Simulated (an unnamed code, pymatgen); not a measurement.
# Lattice constants of LaAuSb₂: measured and computed

LaAuSb₂ in the tetragonal space group P4/nmm; a = 4.436 Å and c = 10.432 Å, as measured (Journal of Alloys Compd. 245, 5 (1996)). The cell and the atoms were relaxed at zero pressure with six functionals in the unnamed code.

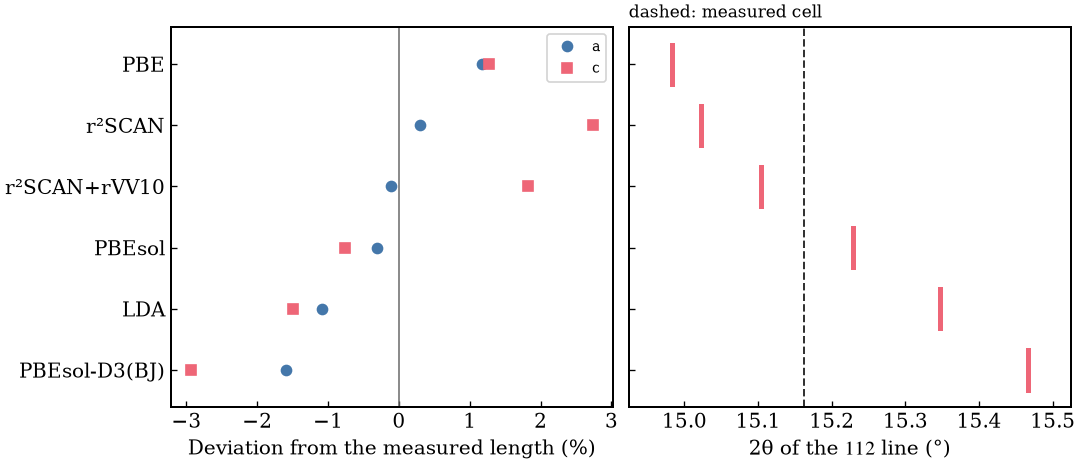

PBEsol comes closest to the measured volume (−1.4 %); PBEsol-D3(BJ) gives the smallest cell (−6.0 %) and PBE the largest (+3.6 %). LDA, PBEsol and PBE follow in their usual order: LDA binds most strongly, PBE least. The dispersion correction in PBEsol-D3(BJ) makes the cell's volume 4.7 % smaller than with PBEsol alone, most of all along c. In a powder pattern that matters: with Mo Kα₁ radiation (0.7093 Å) the (112) line stands at 15.16° for the measured cell and between 14.98° and 15.47° for the computed ones. The computed cells leave out thermal expansion and zero-point motion, which usually make a real cell slightly larger; the temperature of the measurement isn't recorded.

| functional | a (Å) | c (Å) | volume (%) |
| --- | --- | --- | --- |
| measured | 4.436 | 10.432 |  |
| PBEsol-D3(BJ) | 4.365 | 10.126 | −6.0 |
| LDA | 4.388 | 10.276 | −3.6 |
| PBEsol | 4.422 | 10.353 | −1.4 |
| r²SCAN+rVV10 | 4.431 | 10.622 | +1.6 |
| r²SCAN | 4.449 | 10.717 | +3.3 |
| PBE | 4.488 | 10.564 | +3.6 |

What the underlying runs cost (LaSb2Au), all on 8 threads of Arm Neoverse V2, shared host:

| program | run | level | atoms | k-mesh | cutoff | wall time |
| --- | --- | --- | --- | --- | --- | --- |
| pymatgen | X-ray powder pattern | – | – | – | – | 1.4 s |
| unnamed code | cell relaxation | PBEsol | 8 | 8×8×4 | 420 eV | 36 s |
| unnamed code | cell relaxation | PBE | 8 | 8×8×4 | 420 eV | 34 s |
| unnamed code | cell relaxation | LDA | 8 | 8×8×4 | 420 eV | 32 s |
| unnamed code | cell relaxation | r2SCAN | 8 | 8×8×4 | 500 eV | 77 s |
| unnamed code | cell relaxation | r2SCAN+rVV10 | 8 | 8×8×4 | 500 eV | 71 s |
| unnamed code | cell relaxation | PBEsol-D3(BJ) | 8 | 8×8×4 | 420 eV | 36 s |
